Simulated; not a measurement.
# Neighbours in CdF₂, shell by shell

CdF₂ (space group Fm3̄m, No. 225), a = 5.481 Å. The picture shows the structure after relaxing cell and atoms with PBE.

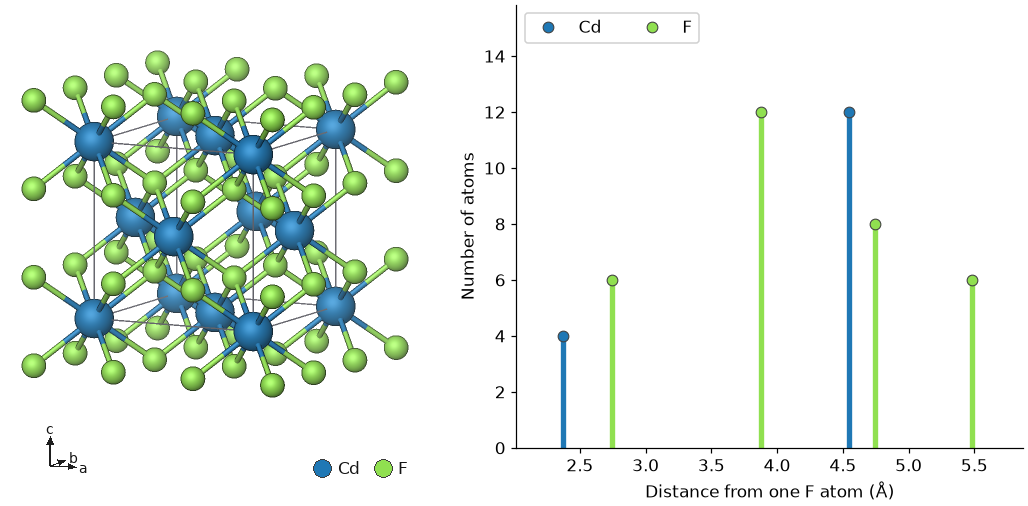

Counting outward from one F, the atoms come in shells: 4 Cd at 2.37 Å, 6 F at 2.74 Å, 12 F at 3.88 Å and 12 Cd at 4.55 Å. These are the distances at which a pair distribution function of the crystal peaks. The nearest other F atoms lie 2.74 Å away, 1.15 times as far as the first shell.

| distance (Å) | element | atoms |
| --- | --- | --- |
| 2.374 | Cd | 4 |
| 2.741 | F | 6 |
| 3.876 | F | 12 |
| 4.545 | Cd | 12 |
| 4.747 | F | 8 |
| 5.481 | F | 6 |

The run (cell relaxation, PBE, CdF2, 3 atoms, k-mesh 6×6×6, cutoff 420 eV) took 5 s on 2 threads of Arm Neoverse V1, shared host.
